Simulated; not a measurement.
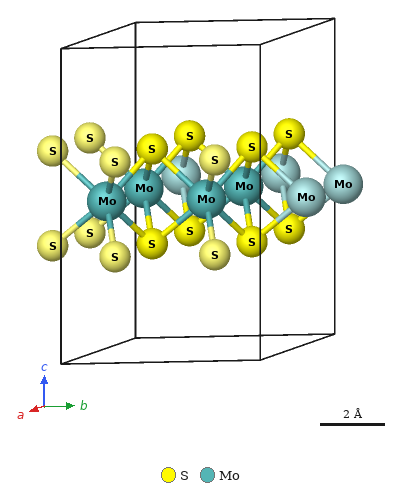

Figure 1. The input geometry (ball-and-stick view of the 2 × 2 repeat of the cell, with the vacuum cut short, seen slightly off an axis; neighbours outside the cell are drawn fainter). Near neighbours in the crystal (not all of them lie inside the picture): S has 3 Mo at 2.36 Å; Mo has 6 S at 2.36 Å.

Run report: MoS₂, geometry relaxation (part 1 of 2)

MoS₂ (slab, 3 atoms in the cell), computed with DFT PBE+D3(BJ), scalar-relativistic, plane waves, PAW, spin-polarised.

The structure derives from an entry of the Crystallography Open Database. It belongs to a series of runs on one base structure; here: sheet relaxed with its cell in the plane.

Input
```yaml
crystal:
  lattice:
    - [3.16300071, 0.0, 0.0]
    - [-1.58150036, 2.73923897, 0.0]
    - [0.0, 0.0, 23.0034932494]
  atoms:
    - { symbol: S, position: [0.33333333, 0.66666667, 0.4347165838] }
    - { symbol: Mo, position: [0.66666667, 0.33333333, 0.5000133124], spin: 1.0 }
    - { symbol: S, position: [0.33333333, 0.66666667, 0.5652834162] }
basis:
  ecutwfc: 420.0
  fft_grid_basis: typed
kpoints:
  mp_grid: { grid: [12, 12, 1] }
hamiltonian:
  xc: pbe
  dispersion: d3bj
scf:
  occupations: { method: gaussian, width: 0.05 }
output:
  forces: true
  eigenvalues: true
  populations: true
  stress: true
efield:
  axis: 3
  dipole_correction: true
  ramp_width: 0.04
magnetization:
  spin_polarized: true
relax:
  adjacent_minimum: "off"
  f_tol: 0.02
  max_steps: 60
  cell: { fix: [c, alpha, beta], stress_tol: 0.05 }
```

Run on 1 thread of Arm Neoverse V1, 24 GiB of memory available, shared host.

Command:
```bash
dft run input.yaml --threads 1 --pin off --max-ram 2211MiB --backend cpu --events-out ev --progress --plain --runs-dir out
```

Log
```
Engine: dft, aarch64-unknown-linux-gnu
Pseudopotentials: kind: paw
Pseudopotential: S, paw, valence charge 6, recommended cutoff 420 eV (normal), S.paw
Pseudopotential: Mo, paw, valence charge 14, recommended cutoff 420 eV (normal), Mo.paw
Functional definition: PBE
  parameter kappa = 0.804
  parameter beta = 0.06672455060314922
  exchange = pbe_x(kappa = kappa, mu = beta*pi^2/3)
  correlation = pbe_c(beta = beta)
Crystal: 3 atoms, lattice volume = 199.307 Å³
Basis set: ecut = 420 eV, 3845 PW (Γ), exchange–correlation on 48×48×320 points (8 copies of the dense FFT grid, shifted against one another)
Bands: 18, of which v1, the nominal top of the filled ones, is band 13 counted from 1 (12 counted from 0)
Symmetry: 6 space group operations
k-points: 19 of 144 (time reversal used)
Non-local potential: S, projectors of the file, l = 0: 2, l = 1: 2, l = 2: 2
Non-local potential: Mo, projectors of the file, l = 0: 3, l = 1: 2, l = 2: 2, l = 3: 1
PAW form: soft (Blöchl's): semilocal exchange-correlation on the pseudo side does not see the compensation charge
PAW one-centre angular grid: S, 110 points (default); XC on 64 Gauss nodes
PAW one-centre angular grid: Mo, 590 points (default); XC on 64 Gauss nodes
Initial density: superposition of atomic densities (neutral atoms: chi_scale 0, normalization atom)
Starting moments: Σ|m| = 1 μB on 1 of 3 sites
Initial wavefunctions: pseudopotential atomic-orbital guess
Functional: x = pbe(κ = 0.804, μ = 0.2195149727645171), c = pbe(β = 0.06672455060314922)
SCF iter   1: F=—  HF=-6764.858586 eV  |F-HF|=—  |Δ(HF+E_count)|=         —  Δρ=2.52e-2 (↑2.52e-2 ↓1.68e-2)  dr2=4.08e0  dr2_m=1.30e-1  M=0.000 μB ∫|m|=0.459 μB  β_m=0.30  ethr=3.10e-3  p=-0.000 e·Å  D=-4.15e-9 V/Å  ΔV_dip=0.00 eV  dr2_dipole=5.70e-8  V_vac-E_F(+/−)=5.78/5.78 eV  ⟨swp⟩=11.1  Hψ=5355  notcnv=0
Mixer restart at iter 1: flushing history
efield: sawtooth ramp at fractional position 0.9800 (placed from the atoms, in the widest stretch of the axis that holds none; the zero of the levels goes with the place), width 0.0400; the density the first Hamiltonian is built on has a dipole p = -0.000 e·Å; the dipole correction subtracts the counter field D = -4.15e-9 V/Å, which shifts the + side's vacuum level by +0.00 eV against the − side's; the planar-averaged density in the ramp window peaks in size at 1.5e-6 e/Å³
preconditioner: auto → none  [insulator: Δε(μ)=0.511 eV  Ē_g=9.704 eV  σ=0.050 eV  W_gap=1.00  n_scr=14 (ndim 8)  ℏωp=11.2 eV  f_vac=0.699  D(μ)=0.00/eV (n_scr^D=0)  ε∞_Penn≈2.3]
SCF iter   2: F=—  HF=-6763.703317 eV  |F-HF|=—  |Δ(HF+E_count)|=    1.16e0  Δρ=1.04e-2 (↑1.04e-2 ↓9.16e-3)  dr2=5.02e-1  dr2_m=6.43e-2  M=0.000 μB ∫|m|=0.421 μB  β_m=0.30  ethr=3.10e-3  p=-0.000 e·Å  D=-9.65e-5 V/Å  ΔV_dip=0.00 eV  dr2_dipole=2.79e-7  V_vac-E_F(+/−)=5.94/5.93 eV  ⟨swp⟩=3.1  Hψ=1784  notcnv=0  defer=38  κ⁻¹=1.0e0(r=1)
SCF iter   3: F=—  HF=-6763.620027 eV  |F-HF|=—  |Δ(HF+E_count)|=   8.33e-2  Δρ=7.62e-3 (↑7.62e-3 ↓5.81e-3)  dr2=1.12e-1  dr2_m=3.62e-2  M=0.000 μB ∫|m|=0.351 μB  β_m=0.30  ethr=1.93e-3  p=0.000 e·Å  D=1.26e-4 V/Å  ΔV_dip=-0.00 eV  dr2_dipole=1.23e-6  V_vac-E_F(+/−)=5.26/5.26 eV  ⟨swp⟩=2.1  Hψ=1220  notcnv=0  defer=37  κ⁻¹=8.5e-2(r=2)
SCF iter   4: F=—  HF=-6763.694466 eV  |F-HF|=—  |Δ(HF+E_count)|=         —  Δρ=5.18e-3 (↑4.95e-3 ↓5.18e-3)  dr2=2.74e-2  dr2_m=3.26e-2  M=0.000 μB ∫|m|=0.100 μB  β_m=0.30  ethr=4.32e-4  p=-0.000 e·Å  D=-4.21e-4 V/Å  ΔV_dip=0.01 eV  dr2_dipole=9.15e-6  V_vac-E_F(+/−)=5.16/5.15 eV  ⟨swp⟩=2.3  Hψ=1234  notcnv=0  defer=37  κ⁻¹=8.5e-2(r=2)
SCF iter   5: F=—  HF=-6763.688335 eV  |F-HF|=—  |Δ(HF+E_count)|=   6.13e-3  Δρ=3.56e-3 (↑3.36e-3 ↓3.56e-3)  dr2=1.11e-2  dr2_m=1.62e-2  M=0.000 μB ∫|m|=0.079 μB  β_m=0.30  ethr=1.05e-4  p=0.001 e·Å  D=7.54e-4 V/Å  ΔV_dip=-0.02 eV  dr2_dipole=3.13e-5  V_vac-E_F(+/−)=5.14/5.15 eV  ⟨swp⟩=1.4  Hψ=717  notcnv=0  defer=37  κ⁻¹=2.0e-3(r=3)
SCF iter   6: F=—  HF=-6763.686227 eV  |F-HF|=—  |Δ(HF+E_count)|=   2.11e-3  Δρ=7.99e-4 (↑7.99e-4 ↓6.96e-4)  dr2=9.06e-3  dr2_m=7.63e-4  M=0.000 μB ∫|m|=0.028 μB  β_m=0.30  ethr=4.26e-5  p=-0.006 e·Å  D=-5.71e-3 V/Å  ΔV_dip=0.13 eV  dr2_dipole=1.92e-3  V_vac-E_F(+/−)=5.18/5.05 eV  ⟨swp⟩=2.0  Hψ=1231  notcnv=0  defer=37  κ⁻¹=1.2e-3(r=4)
SCF iter   7: F=—  HF=-6763.685310 eV  |F-HF|=—  |Δ(HF+E_count)|=   9.17e-4  Δρ=5.79e-4 (↑5.79e-4 ↓5.18e-4)  dr2=2.86e-4  dr2_m=4.30e-4  M=0.000 μB ∫|m|=0.024 μB  β_m=0.30  ethr=3.48e-5  p=0.000 e·Å  D=2.36e-4 V/Å  ΔV_dip=-0.01 eV  dr2_dipole=3.54e-6  V_vac-E_F(+/−)=5.11/5.12 eV  ⟨swp⟩=1.9  Hψ=774  notcnv=0  defer=37  κ⁻¹=6.0e-6(r=5)
SCF iter   8: F=—  HF=-6763.685603 eV  |F-HF|=—  |Δ(HF+E_count)|=   2.93e-4  Δρ=2.59e-4 (↑1.23e-4 ↓2.59e-4)  dr2=5.48e-4  dr2_m=1.32e-5  M=0.000 μB ∫|m|=0.005 μB  β_m=0.30  ethr=1.10e-6  p=-0.000 e·Å  D=-2.56e-4 V/Å  ΔV_dip=0.01 eV  dr2_dipole=4.06e-6  V_vac-E_F(+/−)=5.13/5.13 eV  ⟨swp⟩=3.2  Hψ=1421  notcnv=0  defer=37  κ⁻¹=1.5e-6(r=6)
SCF iter   9: F=—  HF=-6763.685526 eV  |F-HF|=—  |Δ(HF+E_count)|=   7.77e-5  Δρ=7.79e-5 (↑7.79e-5 ↓5.50e-5)  dr2=2.52e-5  dr2_m=4.02e-6  M=0.000 μB ∫|m|=0.003 μB  β_m=0.30  ethr=1.10e-6  p=0.000 e·Å  D=3.33e-5 V/Å  ΔV_dip=-0.00 eV  dr2_dipole=7.01e-8  V_vac-E_F(+/−)=5.12/5.12 eV  ⟨swp⟩=2.4  Hψ=1202  notcnv=0  defer=37  κ⁻¹=7.4e-7(r=7)
SCF iter  10: F=—  HF=-6763.685533 eV  |F-HF|=—  |Δ(HF+E_count)|=   7.45e-6  Δρ=2.42e-5 (↑1.53e-5 ↓2.42e-5)  dr2=3.58e-6  dr2_m=3.83e-7  M=0.000 μB ∫|m|=0.001 μB  β_m=0.30  ethr=9.70e-8  p=-0.000 e·Å  D=-1.93e-5 V/Å  ΔV_dip=0.00 eV  dr2_dipole=2.41e-10  V_vac-E_F(+/−)=5.12/5.12 eV  ⟨swp⟩=2.1  Hψ=1081  notcnv=0  defer=37  κ⁻¹=5.9e-8(r=8)
SCF iter  11: F=—  HF=-6763.685533 eV  |F-HF|=—  |Δ(HF+E_count)|=   3.73e-7  Δρ=1.08e-5 (↑5.11e-6 ↓1.08e-5)  dr2=2.17e-7  dr2_m=5.29e-8  M=0.000 μB ∫|m|=0.000 μB  β_m=0.30  ethr=1.38e-8  p=-0.000 e·Å  D=-3.55e-5 V/Å  ΔV_dip=0.00 eV  dr2_dipole=2.77e-9  V_vac-E_F(+/−)=5.12/5.12 eV  ⟨swp⟩=2.6  Hψ=1136  notcnv=0  defer=37  κ⁻¹=1.8e-7(r=8)
SCF iter  12: F=—  HF=-6763.685533 eV  |F-HF|=—  |Δ(HF+E_count)|=   1.75e-7  Δρ=2.63e-6 (↑1.99e-6 ↓2.63e-6)  dr2=2.37e-8  dr2_m=5.00e-9  M=0.000 μB ∫|m|=0.000 μB  β_m=0.30  ethr=8.36e-10  p=-0.000 e·Å  D=-3.07e-5 V/Å  ΔV_dip=0.00 eV  dr2_dipole=1.37e-10  V_vac-E_F(+/−)=5.12/5.12 eV  ⟨swp⟩=2.9  Hψ=1183  notcnv=0  defer=37  κ⁻¹=1.1e-6(r=8)
SCF iter  13: F=—  HF=-6763.685533 eV  |F-HF|=—  |Δ(HF+E_count)|=   3.86e-9  Δρ=1.10e-6 (↑1.10e-6 ↓1.07e-6)  dr2=1.40e-9  dr2_m=1.64e-9  M=0.000 μB ∫|m|=0.000 μB  β_m=0.30  ethr=9.13e-11  p=-0.000 e·Å  D=-2.82e-5 V/Å  ΔV_dip=0.00 eV  dr2_dipole=6.10e-12  V_vac-E_F(+/−)=5.12/5.12 eV  ⟨swp⟩=2.2  Hψ=1119  notcnv=0  defer=37  κ⁻¹=4.3e-8(r=8)
SCF iter  14: F=—  HF=-6763.685533 eV  |F-HF|=—  |Δ(HF+E_count)|=   3.84e-9  Δρ=4.33e-7 (↑4.33e-7 ↓3.73e-7)  dr2=1.32e-10  dr2_m=2.38e-10  M=0.000 μB ∫|m|=0.000 μB  β_m=0.30  ethr=5.37e-12  p=-0.000 e·Å  D=-2.69e-5 V/Å  ΔV_dip=0.00 eV  dr2_dipole=9.96e-14  V_vac-E_F(+/−)=5.12/5.12 eV  ⟨swp⟩=3.3  Hψ=1510  notcnv=0  defer=37  κ⁻¹=8.3e-9(r=8)
SCF iter  15: F=—  HF=-6763.685533 eV  |F-HF|=—  |Δ(HF+E_count)|=  4.07e-10  Δρ=1.99e-7 (↑1.99e-7 ↓1.72e-7)  dr2=3.21e-11  dr2_m=4.61e-11  M=0.000 μB ∫|m|=0.000 μB  β_m=0.30  ethr=1.00e-12  p=-0.000 e·Å  D=-2.74e-5 V/Å  ΔV_dip=0.00 eV  dr2_dipole=4.24e-15  V_vac-E_F(+/−)=5.12/5.12 eV  ⟨swp⟩=9.8  Hψ=2983  notcnv=0  κ⁻¹=2.9e-8(r=8)
SCF iter  16: F=-6763.685533 eV  HF=-6763.685533 eV  |F-HF|=9.09e-13  |Δ(HF+E_count)|=  8.19e-11  Δρ=7.05e-8 (↑5.78e-8 ↓7.05e-8)  dr2=1.41e-11  dr2_m=4.87e-12  M=0.000 μB ∫|m|=0.000 μB  ethr=1.00e-12  p=-0.000 e·Å  D=-2.73e-5 V/Å  ΔV_dip=0.00 eV  dr2_dipole=1.47e-13  V_vac-E_F(+/−)=5.12/5.12 eV  ⟨swp⟩=2.1  Hψ=1134  notcnv=0
WARN: the starting moments were not kept: the SCF closed with an absolute magnetisation of 3.5e-6 μB, where they sum to 1 μB in size (1 site). That is at most 0.1 of that sum. Measured as dr2_m measures the in/out step, that magnetisation stands 1.4e-12 eV from none, at or under the dr2_threshold of 1.0e-7 eV: it is no larger than a step whose dr2_m would equal this threshold. The system may hold no moment; this SCF shows only that its start led to no more than that. To try another start: raise the starting moments (crystal.atoms[].spin, magnetization.per_species, magnetization.initial_magnetization, or on a non-collinear deck that types none of these the spinor_matrix: blocks that start its atoms; where the total moment is fixed, keep their sum and leave initial_magnetization as it is; typed ones take the place of any that the run laid by itself, positive ones on a crystal's lanthanoids without a Hubbard term where scf.initial_density.shell_occupations: [] is typed) or, if the notice of its spin-set hold's release reads "site moments contracting" or "site moments show no strong build", lengthen the hold (scf.mixing.spin_hold: { on: { confirm: 4 } }). Each may lead to a state that holds a moment. A second SCF, from the converged charge density, with the starting moments and any scf.initial_density.shell_occupations laid on it anew, would have followed, and was not run: the deck does not ask for one (magnetization.retry_lost_moments is false, the default). To let it run, set magnetization.retry_lost_moments: true and run the deck again, where that key's refused combinations let it; where memory then withholds it, that run's warning says so.
SCF 1 converged in 16 iterations: F = -6763.685533 eV  dr2 = 1.41e-11
  greatest PAW one-centre occupation: 0.998 electrons in one spin orbital (limit 2), on the Mo atom at site 1 (counted from 0), in its partial waves of l = 0
relax step   1: F+E_penalty+E_count = -6763.68553294 eV  Δ(F+E_penalty+E_count) = +0.000e0 eV  max|allowed force component| = 1.295e0 eV/Å  Δτ_max = 0.0000 Å  P = +1.647 GPa  Ω = 199.307 Å³  fix = [c, alpha, beta]  reactions: c +3.112 GPa  (16 SCF iters, dr2 threshold 1.00e-7 eV, accepted)
Crystal: 3 atoms, lattice volume = 193.040 Å³
Basis set: ecut = 420 eV, 3761 PW (Γ), exchange–correlation on 48×48×320 points (8 copies of the dense FFT grid, shifted against one another)
Initial density: handed on by an earlier stage of this run
Starting moments: Σ|m| = 1 μB on 1 of 3 sites; this step starts from the density that it was given
Initial wavefunctions: those handed on with the density
iter 1 solved again at ethr=9.30e-5 eV; its pass at ethr=3.10e-3 eV (dr2=2.42e-2 eV) is discarded
SCF iter   1: F=—  HF=-6763.727759 eV  |F-HF|=—  |Δ(HF+E_count)|=         —  Δρ=1.98e-3 (↑1.98e-3 ↓1.96e-3)  dr2=2.37e-2  dr2_m=1.81e-4  M=0.000 μB ∫|m|=0.011 μB  β_m=0.30  ethr=9.30e-5  p=-0.000 e·Å  D=-2.73e-5 V/Å  ΔV_dip=0.00 eV  dr2_dipole=9.70e-8  V_vac-E_F(+/−)=5.12/5.12 eV  ⟨swp⟩=2.1  Hψ=5498  notcnv=0
efield: sawtooth ramp at fractional position 0.9800 (handed on by an earlier solve), width 0.0400; the density the first Hamiltonian is built on has a dipole p = -0.000 e·Å; the dipole correction subtracts the counter field D = -2.73e-5 V/Å, which shifts the + side's vacuum level by +0.00 eV against the − side's; the planar-averaged density in the ramp window peaks in size at 1.8e-6 e/Å³
preconditioner: auto → none  [insulator: Δε(μ)=1.727 eV  Ē_g=8.852 eV  σ=0.050 eV  W_gap=1.00  n_scr=14 (ndim 8)  ℏωp=11.3 eV  f_vac=0.696  D(μ)=0.00/eV (n_scr^D=0)  ε∞_Penn≈2.6]
SCF iter   2: F=—  HF=-6763.727553 eV  |F-HF|=—  |Δ(HF+E_count)|=   2.06e-4  Δρ=1.35e-3 (↑1.35e-3 ↓1.31e-3)  dr2=9.36e-3  dr2_m=1.00e-4  M=0.000 μB ∫|m|=0.008 μB  β_m=0.30  ethr=9.10e-5  p=0.000 e·Å  D=1.01e-4 V/Å  ΔV_dip=-0.00 eV  dr2_dipole=7.35e-7  V_vac-E_F(+/−)=5.01/5.01 eV  ⟨swp⟩=2.2  Hψ=946  notcnv=0  κ⁻¹=1.0e0(r=1)
SCF iter   3: F=—  HF=-6763.730865 eV  |F-HF|=—  |Δ(HF+E_count)|=   3.31e-3  Δρ=6.91e-4 (↑6.59e-4 ↓6.91e-4)  dr2=1.90e-3  dr2_m=3.86e-5  M=0.000 μB ∫|m|=0.005 μB  β_m=0.30  ethr=3.60e-5  p=-0.000 e·Å  D=-4.37e-4 V/Å  ΔV_dip=0.01 eV  dr2_dipole=1.45e-5  V_vac-E_F(+/−)=5.00/4.99 eV  ⟨swp⟩=2.7  Hψ=1120  notcnv=0  κ⁻¹=6.4e-1(r=2)
SCF iter   4: F=—  HF=-6763.731380 eV  |F-HF|=—  |Δ(HF+E_count)|=   5.15e-4  Δρ=3.13e-4 (↑3.13e-4 ↓3.03e-4)  dr2=8.00e-4  dr2_m=1.21e-5  M=0.000 μB ∫|m|=0.003 μB  β_m=0.30  ethr=7.32e-6  p=0.001 e·Å  D=1.19e-3 V/Å  ΔV_dip=-0.03 eV  dr2_dipole=1.08e-4  V_vac-E_F(+/−)=4.94/4.97 eV  ⟨swp⟩=2.5  Hψ=963  notcnv=0  κ⁻¹=1.2e-1(r=3)
SCF iter   5: F=—  HF=-6763.731492 eV  |F-HF|=—  |Δ(HF+E_count)|=   1.13e-4  Δρ=2.31e-4 (↑2.31e-4 ↓2.19e-4)  dr2=5.69e-4  dr2_m=7.60e-6  M=0.000 μB ∫|m|=0.003 μB  β_m=0.30  ethr=3.08e-6  p=-0.001 e·Å  D=-1.10e-3 V/Å  ΔV_dip=0.03 eV  dr2_dipole=9.06e-5  V_vac-E_F(+/−)=4.96/4.94 eV  ⟨swp⟩=2.0  Hψ=782  notcnv=0  κ⁻¹=2.3e-2(r=4)
SCF iter   6: F=—  HF=-6763.731599 eV  |F-HF|=—  |Δ(HF+E_count)|=   1.07e-4  Δρ=7.78e-5 (↑7.78e-5 ↓6.34e-5)  dr2=2.09e-5  dr2_m=1.97e-6  M=0.000 μB ∫|m|=0.001 μB  β_m=0.30  ethr=2.19e-6  p=0.000 e·Å  D=1.40e-5 V/Å  ΔV_dip=-0.00 eV  dr2_dipole=8.69e-9  V_vac-E_F(+/−)=4.95/4.95 eV  ⟨swp⟩=1.9  Hψ=775  notcnv=0  κ⁻¹=8.0e-4(r=5)
SCF iter   7: F=—  HF=-6763.731618 eV  |F-HF|=—  |Δ(HF+E_count)|=   1.92e-5  Δρ=1.85e-5 (↑1.85e-5 ↓1.63e-5)  dr2=8.67e-7  dr2_m=3.06e-7  M=0.000 μB ∫|m|=0.001 μB  β_m=0.30  ethr=8.03e-8  p=0.000 e·Å  D=2.43e-5 V/Å  ΔV_dip=-0.00 eV  dr2_dipole=1.84e-8  V_vac-E_F(+/−)=4.95/4.95 eV  ⟨swp⟩=3.1  Hψ=1480  notcnv=0  κ⁻¹=1.9e-5(r=6)
SCF iter   8: F=—  HF=-6763.731619 eV  |F-HF|=—  |Δ(HF+E_count)|=   4.06e-7  Δρ=1.30e-5 (↑1.30e-5 ↓1.22e-5)  dr2=2.27e-7  dr2_m=1.99e-7  M=0.000 μB ∫|m|=0.000 μB  β_m=0.30  ethr=3.34e-9  p=0.000 e·Å  D=8.89e-6 V/Å  ΔV_dip=-0.00 eV  dr2_dipole=2.81e-10  V_vac-E_F(+/−)=4.95/4.95 eV  ⟨swp⟩=2.5  Hψ=1107  notcnv=0  κ⁻¹=9.4e-6(r=7)
SCF iter   9: F=—  HF=-6763.731619 eV  |F-HF|=—  |Δ(HF+E_count)|=   7.42e-7  Δρ=4.07e-6 (↑3.68e-6 ↓4.07e-6)  dr2=2.45e-8  dr2_m=1.87e-8  M=0.000 μB ∫|m|=0.000 μB  β_m=0.30  ethr=8.73e-10  p=-0.000 e·Å  D=-8.05e-7 V/Å  ΔV_dip=0.00 eV  dr2_dipole=5.58e-10  V_vac-E_F(+/−)=4.95/4.95 eV  ⟨swp⟩=2.3  Hψ=1229  notcnv=0  κ⁻¹=1.7e-7(r=8)
SCF iter  10: F=—  HF=-6763.731619 eV  |F-HF|=—  |Δ(HF+E_count)|=   9.22e-9  Δρ=1.61e-6 (↑1.61e-6 ↓1.23e-6)  dr2=4.41e-9  dr2_m=2.30e-9  M=0.000 μB ∫|m|=0.000 μB  β_m=0.30  ethr=9.44e-11  p=0.000 e·Å  D=1.13e-6 V/Å  ΔV_dip=-0.00 eV  dr2_dipole=7.89e-11  V_vac-E_F(+/−)=4.95/4.95 eV  ⟨swp⟩=2.9  Hψ=1399  notcnv=0  κ⁻¹=9.7e-8(r=8)
SCF iter  11: F=—  HF=-6763.731619 eV  |F-HF|=—  |Δ(HF+E_count)|=  4.44e-10  Δρ=6.73e-7 (↑4.64e-7 ↓6.73e-7)  dr2=8.23e-10  dr2_m=3.42e-10  M=0.000 μB ∫|m|=0.000 μB  β_m=0.30  ethr=1.70e-11  p=0.000 e·Å  D=5.30e-7 V/Å  ΔV_dip=-0.00 eV  dr2_dipole=1.71e-11  V_vac-E_F(+/−)=4.95/4.95 eV  ⟨swp⟩=2.2  Hψ=1121  notcnv=0  κ⁻¹=1.1e-7(r=8)
SCF iter  12: F=-6763.731619 eV  HF=-6763.731619 eV  |F-HF|=7.37e-10  |Δ(HF+E_count)|=  8.69e-10  Δρ=3.62e-7 (↑2.06e-7 ↓3.62e-7)  dr2=9.48e-10  dr2_m=4.54e-11  M=0.000 μB ∫|m|=0.000 μB  ethr=3.16e-12  p=0.000 e·Å  D=1.47e-6 V/Å  ΔV_dip=-0.00 eV  dr2_dipole=3.29e-12  V_vac-E_F(+/−)=4.95/4.95 eV  ⟨swp⟩=2.0  Hψ=2591  notcnv=0
the starting moments were not kept: the SCF closed with an absolute magnetisation of 1.0e-5 μB, where they sum to 1 μB in size (1 site). That is at most 0.1 of that sum. Measured as dr2_m measures the in/out step, that magnetisation stands 1.3e-11 eV from none, at or under the dr2_threshold of 3.0e-7 eV: it is no larger than a step whose dr2_m would equal this threshold.
SCF 2 converged in 12 iterations: F = -6763.731619 eV  dr2 = 9.48e-10
[... from here on the iterations of each SCF are left out, up to the last one ...]
```

The run behind this (3 atoms in its input) took 87 s (wall time) on one thread of Arm Neoverse V1. The machine was shared with other jobs. The program was a development build.
